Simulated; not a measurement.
## Run report: MnAl₂₃As₂₄, geometry relaxation (part 1 of 4)

System: MnAl₂₃As₂₄ (defect cell, 48 atoms in the cell).
Method: DFT PBE, scalar-relativistic, plane waves, PAW, spin-polarised.

The structure derives from a Materials Project entry. It belongs to a series of runs on one base structure; here: Mn on a Al site (b), charge +0, atoms relaxed at the host's cell, started again with a moment of 2 μB.

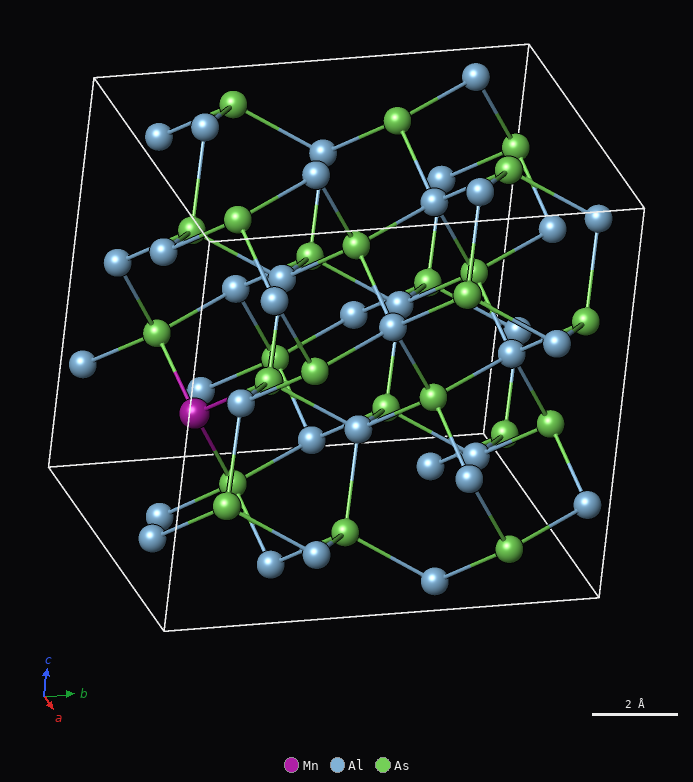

*The input geometry (ball-and-stick view of the cell of the calculation, seen at an oblique angle). An atom can appear more than once, as a periodic image.*

Near neighbours in the periodic cell (some may lie outside the picture): Mn has 4 As at 2.48 Å; Al has 4 As at 2.47 to 2.49 Å; As has 3 Al at 2.47 to 2.48 Å and 1 Mn at 2.48 Å; As has 4 Al at 2.48 to 2.49 Å.

**Input**
```yaml
crystal:
  lattice:
    - [-4.0416538556, -7.0003498244, 6.6411715278]
    - [8.0833077111, 0.0, 6.6411715278]
    - [-4.0416538556, 7.0003498244, 6.6411715278]
  atoms:
    - { symbol: Mn, position: [0.5010870626, 0.1677537292, 0.3344203959], spin: 2.0 }
    - { symbol: Al, position: [0.3337913453, 0.0007401967, 0.6654132251] }
    - { symbol: Al, position: [0.6665520657, 0.3334535838, 0.0020639453] }
    - { symbol: Al, position: [0.3340735301, 0.4987465584, 0.1671246787] }
    - { symbol: Al, position: [0.6667869171, 0.8353972786, 0.499885399] }
    - { symbol: Al, position: [0.8320798918, 0.000458012, 0.1674068634] }
    - { symbol: Al, position: [0.168730612, 0.3332187324, 0.5001202504] }
    - { symbol: Al, position: [0.5001821009, 0.6671459791, 0.8334919573] }
    - { symbol: Al, position: [0.000158624, 0.1668487675, 0.8338126457] }
    - { symbol: Al, position: [0.0004793124, 0.6668252907, 0.3335154342] }
    - { symbol: Al, position: [0.8340459208, 0.5007125875, 0.6673792542] }
    - { symbol: Al, position: [0.1670648189, 0.8337314856, 0.0003981523] }
    - { symbol: Al, position: [0.6675928777, 0.5000536582, 0.3358247155] }
    - { symbol: Al, position: [0.5024913822, 0.3342595444, 0.6667203249] }
    - { symbol: Al, position: [0.8331651802, 0.6666575848, 0.0004956577] }
    - { symbol: Al, position: [0.5003777989, 0.8322286333, 0.1667771742] }
    - { symbol: Al, position: [0.8333869915, 0.1691580489, 0.5009262111] }
    - { symbol: Al, position: [-0.0002432312, 0.3331851066, 0.1671583638] }
    - { symbol: Al, position: [0.3338250305, 0.6664234355, 0.4998517732] }
    - { symbol: Al, position: [0.6665184399, 0.0004916972, 0.8330901021] }
    - { symbol: Al, position: [0.1671623244, 0.4998318469, 0.8333242514] }
    - { symbol: Al, position: [0.1655619666, 0.0001105075, 0.3337111322] }
    - { symbol: Al, position: [-9.0819e-06, 0.8338289911, 0.6664985136] }
    - { symbol: Al, position: [0.3334438409, 0.1670444656, -0.0011047] }
    - { symbol: As, position: [0.6253160273, 0.2919826939, 0.4586493606] }
    - { symbol: As, position: [0.4583652196, 0.1253201374, 0.7903881953] }
    - { symbol: As, position: [0.7914613482, 0.4585799334, 0.1262918954] }
    - { symbol: As, position: [0.4586534707, 0.6237215286, 0.2916985529] }
    - { symbol: As, position: [0.7919132667, 0.9596252288, 0.6247946815] }
    - { symbol: As, position: [0.9570548619, 0.1250318862, 0.291986804] }
    - { symbol: As, position: [0.2929585621, 0.4581280148, 0.6252466] }
    - { symbol: As, position: [0.6250357332, 0.791822607, 0.9578110439] }
    - { symbol: As, position: [0.1244777105, 0.2917023998, 0.9584892737] }
    - { symbol: As, position: [0.1251559403, 0.7911443772, 0.4583690665] }
    - { symbol: As, position: [0.9587707331, 0.6254373997, 0.7921040664] }
    - { symbol: As, position: [0.2915875632, 0.9582542299, 0.1249208966] }
    - { symbol: As, position: [0.7920577696, 0.626615448, 0.4589489908] }
    - { symbol: As, position: [0.6256156575, 0.4587244363, 0.7932821146] }
    - { symbol: As, position: [0.9579544457, 0.7918984013, 0.1249930472] }
    - { symbol: As, position: [0.6227175293, 0.9583697468, 0.2908047593] }
    - { symbol: As, position: [0.9599487813, 0.2922823241, 0.625391103] }
    - { symbol: As, position: [0.1250176392, 0.4578502106, 0.2917158543] }
    - { symbol: As, position: [0.4583825209, 0.7916843058, 0.6245168772] }
    - { symbol: As, position: [0.7911835439, 0.1250491876, 0.9583509725] }
    - { symbol: As, position: [0.2916597139, 0.6246211124, 0.9585650679] }
    - { symbol: As, position: [0.2917030801, 0.1241380926, 0.4560508627] }
    - { symbol: As, position: [0.1252317346, 0.9583263805, 0.791287779] }
    - { symbol: As, position: [0.4574714259, 0.289384196, 0.1250364134] }
  host:
    lattice:
      - [4.0416538556, 0.0, 0.0]
      - [-2.0208269278, 3.5001749122, 0.0]
      - [0.0, 0.0, 6.6411715278]
    atoms:
      - { symbol: Al, position: [0.3333333333, 0.6666666667, 0.0006951207] }
      - { symbol: Al, position: [0.6666666667, 0.3333333333, 0.5006951207] }
      - { symbol: As, position: [0.3333333333, 0.6666666667, 0.3753048793] }
      - { symbol: As, position: [0.6666666667, 0.3333333333, 0.8753048793] }
basis:
  ecutwfc: 420
  xc_grid: 2
kpoints:
  mp_grid: { grid: [2, 2, 2], shift: [0.5, 0.5, 0.5] }
hamiltonian:
  xc: pbe
scf:
  occupations: { method: gaussian, width: 0.01 }
output:
  forces: true
  stress: false
  eigenvalues: true
  populations: true
  charged_corrections:
    defect_position: [0.50023171, 0.16689837, 0.33356504]
    epsilon: [[11.2462, 0.0, 0.0], [0.0, 11.2462, 0.0], [0.0, 0.0, 12.0316]]
  write_density: true
  write_potential: true
  elf: true
  volumetric_format: npy
magnetization:
  spin_polarized: true
relax:
  adjacent_minimum: "off"
  f_tol: 0.025
  max_steps: 45
```

Run on 4 threads of Arm Neoverse V2, 24 GiB of memory available, shared host.

Launch command:
```bash
dft run input.yaml --threads 4 --pin off --max-ram 10240MiB --backend cpu --events-out ev --progress --plain --runs-dir out
```

**What the program printed**
```
Engine: dft, aarch64-unknown-linux-gnu
Pseudopotentials: kind: paw
Pseudopotential: Mn, paw, valence charge 15, recommended cutoff 420 eV (normal), Mn.paw
Pseudopotential: Al, paw, valence charge 3, recommended cutoff 420 eV (normal), Al.paw
Pseudopotential: As, paw, valence charge 15, recommended cutoff 420 eV (normal), As.paw
Functional definition: PBE
  parameter kappa = 0.804
  parameter beta = 0.06672455060314922
  exchange = pbe_x(kappa = kappa, mu = beta*pi^2/3)
  correlation = pbe_c(beta = beta)
Crystal: 48 atoms, lattice volume = 1127.392 Å³
Basis set: ecut = 420 eV, 22043 PW (Γ), exchange–correlation on 144×144×144 points (8 copies of the dense FFT grid, shifted against one another)
Bands: 271, of which v1, the nominal top of the filled ones, is band 222 counted from 1 (221 counted from 0)
Symmetry: 3 space group operations
Space group: R3 (ITA 146), of the structure as read, at distance tolerance 1.0e-4 Å
Magnetic group: BNS 146.10 (UNI 1240), of the structure as read, at distance tolerance 1.0e-4 Å
k-points: 2 of 8 (time reversal used)
Non-local potential: Mn, projectors of the file, l = 0: 3, l = 1: 2, l = 2: 3, l = 3: 1
Non-local potential: Al, projectors of the file, l = 0: 2, l = 1: 2, l = 2: 1
Non-local potential: As, projectors of the file, l = 0: 2, l = 1: 2, l = 2: 3, l = 3: 1
PAW form: soft (Blöchl's): semilocal exchange-correlation on the pseudo side does not see the compensation charge
PAW one-centre angular grid: Mn, 590 points (default); XC on 64 Gauss nodes
PAW one-centre angular grid: Al, 110 points (default); XC on 64 Gauss nodes
PAW one-centre angular grid: As, 590 points (default); XC on 64 Gauss nodes
Initial density: superposition of atomic densities (chi_scale 0.1, normalization cell)
Starting moments: Σ|m| = 2 μB on 1 of 48 sites
Initial wavefunctions: pseudopotential atomic-orbital guess
Functional: x = pbe(κ = 0.804, μ = 0.2195149727645171), c = pbe(β = 0.06672455060314922)
SCF iter   1: F=—  HF=-132832.959412 eV  |F-HF|=—  |Δ(HF+E_count)|=         —  Δρ=2.15e-2 (↑2.08e-2 ↓2.15e-2)  dr2=2.05e1  dr2_m=1.13e0  M=3.553 μB ∫|m|=3.562 μB  β_m=0.30  ethr=3.10e-3  ⟨swp⟩=6.0  Hψ=3948  notcnv=0  defer=32
Mixer restart at iter 1: flushing history
preconditioner: auto → Resta (q_TF=auto, 2.336 Å⁻¹)  ε∞=4.5  [insulator: Δε(μ)=0.012 eV  Ē_g=8.235 eV  σ=0.010 eV  W_gap=0.55  n_scr=232 (ndim 8)  ℏωp=15.5 eV  f_vac=0.000  D(μ)=74.22/eV (n_scr^D=798)  ε∞_Penn≈4.5]
spin=Collinear: Resta preconditioning applied to the charge; magnetization (m = ρ↑ − ρ↓) channel mixes plain (no charge-response kernel on spin).
SCF iter   2: F=—  HF=-132830.850565 eV  |F-HF|=—  |Δ(HF+E_count)|=    2.11e0  Δρ=1.82e-2 (↑1.82e-2 ↓1.67e-2)  dr2=1.09e1  dr2_m=1.22e0  M=4.000 μB ∫|m|=4.008 μB  β_m=0.65  ethr=3.10e-3  ⟨swp⟩=1.5  Hψ=1254  notcnv=0  defer=128
SCF iter   3: F=—  HF=-132830.158106 eV  |F-HF|=—  |Δ(HF+E_count)|=   6.92e-1  Δρ=8.73e-3 (↑8.73e-3 ↓6.98e-3)  dr2=2.45e0  dr2_m=3.81e-2  M=4.000 μB ∫|m|=4.359 μB  β_m=0.56  ethr=2.46e-3  ⟨swp⟩=3.2  Hψ=2031  notcnv=0  defer=165
SCF iter   4: F=—  HF=-132829.933658 eV  |F-HF|=—  |Δ(HF+E_count)|=   2.24e-1  Δρ=4.44e-3 (↑4.44e-3 ↓2.01e-3)  dr2=2.25e-1  dr2_m=7.09e-2  M=4.000 μB ∫|m|=4.559 μB  β_m=0.62  ethr=5.53e-4  ⟨swp⟩=2.8  Hψ=2182  notcnv=0  defer=169
SCF iter   5: F=—  HF=-132829.985347 eV  |F-HF|=—  |Δ(HF+E_count)|=         —  Δρ=2.32e-3 (↑1.48e-3 ↓2.32e-3)  dr2=4.04e-2  dr2_m=3.22e-2  M=4.000 μB ∫|m|=4.704 μB  β_m=0.62  ethr=5.06e-5  ⟨swp⟩=2.8  Hψ=2093  notcnv=0  defer=169
SCF iter   6: F=—  HF=-132830.009316 eV  |F-HF|=—  |Δ(HF+E_count)|=   2.40e-2  Δρ=1.03e-3 (↑4.17e-4 ↓1.03e-3)  dr2=1.35e-2  dr2_m=4.31e-3  M=4.000 μB ∫|m|=4.764 μB  β_m=0.73  ethr=9.10e-6  ⟨swp⟩=3.0  Hψ=2015  notcnv=0  defer=169
SCF iter   7: F=—  HF=-132830.017004 eV  |F-HF|=—  |Δ(HF+E_count)|=   7.69e-3  Δρ=1.82e-4 (↑1.36e-4 ↓1.82e-4)  dr2=6.69e-4  dr2_m=9.66e-5  M=4.000 μB ∫|m|=4.802 μB  β_m=0.87  ethr=3.05e-6  ⟨swp⟩=2.2  Hψ=2008  notcnv=0  defer=169
SCF iter   8: F=—  HF=-132830.017833 eV  |F-HF|=—  |Δ(HF+E_count)|=   8.29e-4  Δρ=5.95e-5 (↑5.95e-5 ↓5.65e-5)  dr2=1.71e-4  dr2_m=8.59e-7  M=4.000 μB ∫|m|=4.804 μB  β_m=0.86  ethr=1.51e-7  ⟨swp⟩=2.0  Hψ=1999  notcnv=0  defer=169
SCF iter   9: F=—  HF=-132830.017899 eV  |F-HF|=—  |Δ(HF+E_count)|=   6.61e-5  Δρ=2.39e-5 (↑2.39e-5 ↓1.68e-5)  dr2=3.03e-5  dr2_m=3.71e-7  M=4.000 μB ∫|m|=4.803 μB  β_m=0.93  ethr=3.84e-8  ⟨swp⟩=2.0  Hψ=1972  notcnv=0  defer=169
SCF iter  10: F=—  HF=-132830.017932 eV  |F-HF|=—  |Δ(HF+E_count)|=   3.21e-5  Δρ=1.88e-5 (↑1.88e-5 ↓6.63e-6)  dr2=8.03e-6  dr2_m=5.23e-7  M=4.000 μB ∫|m|=4.803 μB  β_m=0.83  ethr=6.83e-9  ⟨swp⟩=2.0  Hψ=1972  notcnv=0  defer=169
SCF iter  11: F=—  HF=-132830.017934 eV  |F-HF|=—  |Δ(HF+E_count)|=   2.77e-6  Δρ=1.99e-5 (↑1.99e-5 ↓1.65e-5)  dr2=1.99e-5  dr2_m=6.58e-8  M=4.000 μB ∫|m|=4.803 μB  β_m=0.84  ethr=1.81e-9  ⟨swp⟩=2.0  Hψ=1604  notcnv=0  defer=169
SCF iter  12: F=-132830.017932 eV  HF=-132830.017933 eV  |F-HF|=1.16e-6  |Δ(HF+E_count)|=   1.41e-6  Δρ=5.24e-6 (↑5.24e-6 ↓3.38e-6)  dr2=1.22e-6  dr2_m=1.08e-8  M=4.000 μB ∫|m|=4.803 μB  ethr=1.81e-9  ⟨swp⟩=15.5  Hψ=9442  notcnv=0
SCF 1 converged in 12 iterations: F = -132830.017932 eV  dr2 = 1.22e-6
  greatest PAW one-centre occupation: 1.002 electrons in one spin orbital (limit 2), on the Mn atom at site 0 (counted from 0), in its partial waves of l = 1
relax step   1: F+E_penalty+E_count = -132830.01793184 eV  Δ(F+E_penalty+E_count) = +0.000e0 eV  max|allowed force component| = 8.104e-3 eV/Å  Δτ_max = 0.0000 Å  (12 SCF iters, dr2 threshold 1.56e-5 eV, accepted)
Initial density: handed on by an earlier stage of this run
Starting moments: Σ|m| = 2 μB on 1 of 48 sites; this step starts from the density that it was given
Initial wavefunctions: those handed on with the density
iter 1 solved again at ethr=3.34e-11 eV; its pass at ethr=3.10e-3 eV (dr2=1.48e-7 eV) is discarded
SCF iter   1: F=—  HF=-132830.017933 eV  |F-HF|=—  |Δ(HF+E_count)|=         —  Δρ=3.39e-6 (↑3.39e-6 ↓8.42e-7)  dr2=1.49e-7  dr2_m=3.58e-8  M=4.000 μB ∫|m|=4.803 μB  β_m=0.65  ethr=3.34e-11  ⟨swp⟩=1.0  Hψ=2528  notcnv=0
preconditioner: auto → Resta (q_TF=auto, 2.336 Å⁻¹)  ε∞=4.7  [insulator: Δε(μ)=0.091 eV  Ē_g=8.054 eV  σ=0.010 eV  W_gap=0.67  n_scr=232 (ndim 8)  ℏωp=15.5 eV  f_vac=0.022  D(μ)=38.57/eV (n_scr^D=292)  ε∞_Penn≈4.7]
spin=Collinear: Resta preconditioning applied to the charge; magnetization (m = ρ↑ − ρ↓) channel mixes plain (no charge-response kernel on spin).
SCF iter   2: F=—  HF=-132830.017933 eV  |F-HF|=—  |Δ(HF+E_count)|=   7.10e-9  Δρ=1.28e-6 (↑1.28e-6 ↓4.68e-7)  dr2=2.17e-8  dr2_m=3.27e-9  M=4.000 μB ∫|m|=4.803 μB  β_m=0.40  ethr=3.34e-11  ⟨swp⟩=2.0  Hψ=1972  notcnv=0
SCF iter   3: F=-132830.017933 eV  HF=-132830.017933 eV  |F-HF|=2.88e-8  |Δ(HF+E_count)|=   3.46e-9  Δρ=8.57e-7 (↑7.55e-7 ↓8.57e-7)  dr2=5.36e-8  dr2_m=1.59e-10  M=4.000 μB ∫|m|=4.803 μB  ethr=4.89e-12  ⟨swp⟩=4.8  Hψ=5836  notcnv=0
SCF 2 converged in 3 iterations: F = -132830.017933 eV  dr2 = 5.36e-8
relax step   2: F+E_penalty+E_count = -132830.01793287 eV  Δ(F+E_penalty+E_count) = -1.029e-6 eV  max|allowed force component| = 8.102e-3 eV/Å  Δτ_max = 0.0000 Å  (3 SCF iters, accepted)
```

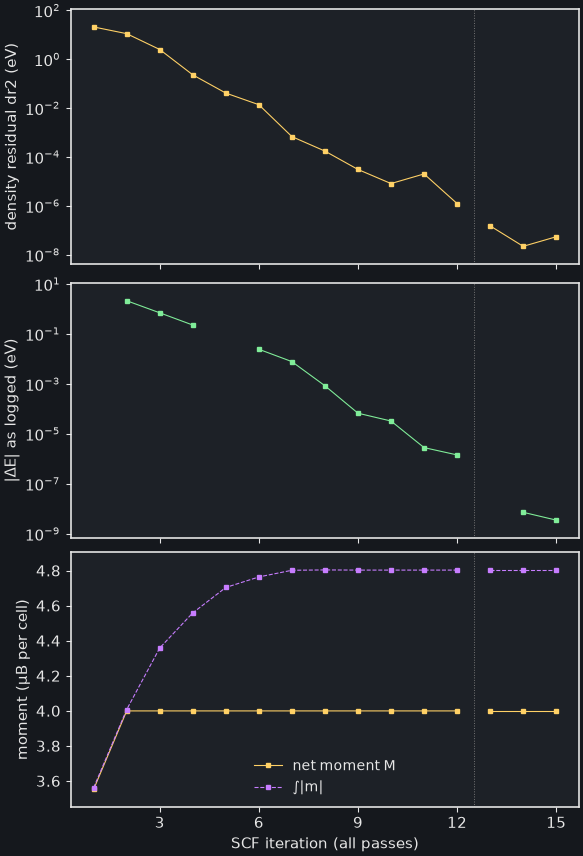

*Convergence of the self-consistent field: density residual dr2, size of the energy change and magnetic moment against the SCF iteration. The dotted lines part the SCF passes of the relaxation: geometry steps, rejected trials and re-solves on a re-selected basis.*

The passes take 12 and 3 iterations. The net moment goes from 3.6 to 4.0 μB per cell.

```
SCF converged after 3 iterations
Magnetization: 4.0000 μB (224.0000 up, 220.0000 down)
Absolute magnetization: 4.8084 μB (∫|ρ↑−ρ↓|, with the PAW one-centre terms)
Spin contamination: 0.4519 ħ² per cell (⟨S²⟩ above its minimum at these occupations)
Per-site moments (μB) at R_I (Å): [(3.663151716168722, 1.0209695058259678), (0.005445209482082821, 1.0228411228507772), (0.005104960014662891, 1.0230271232476864), (0.005445209482083247, 1.022841122850777), (0.0051049600146623264, 1.023027123247686), (0.005445209482082603, 1.022841122850777), (0.005104960014662862, 1.023027123247687), (0.00045128079047881443, 1.0214328695924106), (0.00045128079047867923, 1.0214328695924113), (0.000451280790478896, 1.0214328695924122), (-0.0004121601639812403, 1.0239266089671204), (-0.00025573752537854587, 1.0233839187107414), (0.005447871261057753, 1.0173702264524453), (0.005447871261057996, 1.0173702264524462), (-0.00040770019892002795, 1.0221456739636436), (0.008000953776652404, 1.0205398872058755), (0.005447871261058167, 1.0173702264524471), (0.00044192341063757645, 1.0214930099433517), (0.0004419234106368738, 1.0214930099433503), (0.00044192341063720446, 1.0214930099433503), (-0.0004077001989200373, 1.0221456739636439), (0.008000953776652154, 1.020539887205874), (-0.0004077001989204345, 1.0221456739636436), (0.008000953776652045, 1.0205398872058753), (-0.0034868300438917867, 1.0173702264524453), (-0.0031794106768842905, 1.0216423668476866), (-0.002956322944881931, 1.0214930099433517), (-0.0031794106768838096, 1.0216423668476868), (-0.0029563229448819673, 1.0214930099433503), (-0.0031794106768829934, 1.0216423668476864), (-0.0029563229448823507, 1.0214930099433503), (-0.0022960347338546886, 1.0221456739636436), (-0.002296034733854051, 1.0221456739636439), (-0.0022960347338543984, 1.0221456739636436), (-0.00420465576142672, 1.0225448042428484), (-0.007550959621147354, 1.0233839187107414), (-0.006130941350142887, 1.0214328695924122), (-0.006130941350142328, 1.0214328695924106), (-0.008764914833760976, 1.023259848568273), (-0.038139305589165895, 1.0205398872058755), (-0.006130941350142447, 1.0214328695924113), (-0.005834424404603638, 1.022841122850777), (-0.005834424404603861, 1.0228411228507772), (-0.005834424404604021, 1.022841122850777), (-0.008764914833760934, 1.0232598485682738), (-0.03813930558916643, 1.020539887205874), (-0.008764914833760847, 1.0232598485682733), (-0.03813930558916639, 1.0205398872058753)]
Free energy (F): -132830.017933 eV
Harris-Foulkes:  -132830.017933 eV  (|F-HF|=2.88e-8)
Internal energy: -132830.016005 eV  (E = F + TS)
E sigma→0 (E₀):  -132830.016969 eV
Entropy (-TS):   -0.001928 eV (-0.040 meV/atom)
Fermi energy:    6.331081 eV
--- Per-component energies (eV) ---
  E_band       = -6885.261530
  E_kinetic    = 3295.526756
  E_local      = -54811.760424  (includes V_loc(G=0)·N_el)
  E_nonlocal   = -15603.193202
  E_hartree    = 28887.006561
  E_xc         = -2919.035082
  E_vxc        = -2701.492216  (∫ρ·V_xc dr)
  E_paw        = -56108.922223  (= ΣΔE_a)
  E_vpaw       = 5161.632711  (= ΣTr[D̂ρ^β])
  E_aug_tail   = 0.000144  (compensation charges beyond the density's cutoff)
  E_ewald      = -35569.638535
  E_smearing   = -0.001928  (= −TS)
  E_closure    = 0.000000  (closes the sum)
  Σ components = -132830.017933   (vs F -132830.017933, Δ=0.00e0)
```
